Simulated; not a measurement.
# Ti2Co: the cost of one run

Computed with an electronic-structure code (DFT PBE with spin–orbit coupling, plane waves, PAW (the target; the first runs use scalar-relativistic PBE), unless a step's input says otherwise).

### 1 The system as given

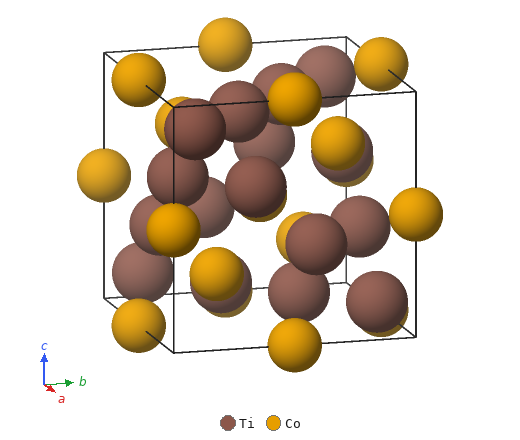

Start, viewed slightly off an axis; titanium brown, cobalt amber. The cell drawn here is the conventional one.

Coordinates:

```xyz
6
Lattice="0.0000 3.3762 3.3762 3.3762 0.0000 3.3762 3.3762 3.3762 0.0000" Properties=species:S:1:pos:R:3 pbc="T T T"
Ti    0.8440    0.8440    0.8440
Ti    0.8440    2.5321    2.5321
Ti    2.5321    2.5321    0.8440
Ti    2.5321    0.8440    2.5321
Co    3.3762    3.3762    3.3762
Co    5.0643    5.0643    5.0643
```

The moments start at Co 1.50 μB.

### 2 At the starting volume (PBE, 6×6×6 mesh)

input.yaml

```yaml
crystal:
  lattice:
    - [0.0, 3.3761794841, 3.3761794841]
    - [3.3761794841, 0.0, 3.3761794841]
    - [3.3761794841, 3.3761794841, 0.0]
  atoms:
    - { symbol: Ti, position: [0.125, 0.125, 0.125] }
    - { symbol: Ti, position: [0.625, 0.125, 0.125] }
    - { symbol: Ti, position: [0.125, 0.125, 0.625] }
    - { symbol: Ti, position: [0.125, 0.625, 0.125] }
    - { symbol: Co, position: [0.5, 0.5, 0.5], spin: 1.5 }
    - { symbol: Co, position: [0.75, 0.75, 0.75], spin: 1.5 }
basis:
  ecutwfc: 420
  ecutrho_ratio: 4
kpoints:
  mp_grid: { grid: [6, 6, 6] }
hamiltonian:
  xc: pbe
scf:
  occupations: { method: gaussian, width: 0.05 }
output:
  forces: true
  stress: true
  eigenvalues: true
  populations: true
magnetization:
  spin_polarized: true
```

The run is started by

```console
dft run input.yaml --threads 4 --pin off --max-ram 7168MiB --backend cpu --events-out ev --progress --plain --runs-dir out
```

Q: Estimate wall time and peak memory on 4 threads of Arm Neoverse V2, shared host.

About 4.7 s, with a peak of 0.49 GiB.
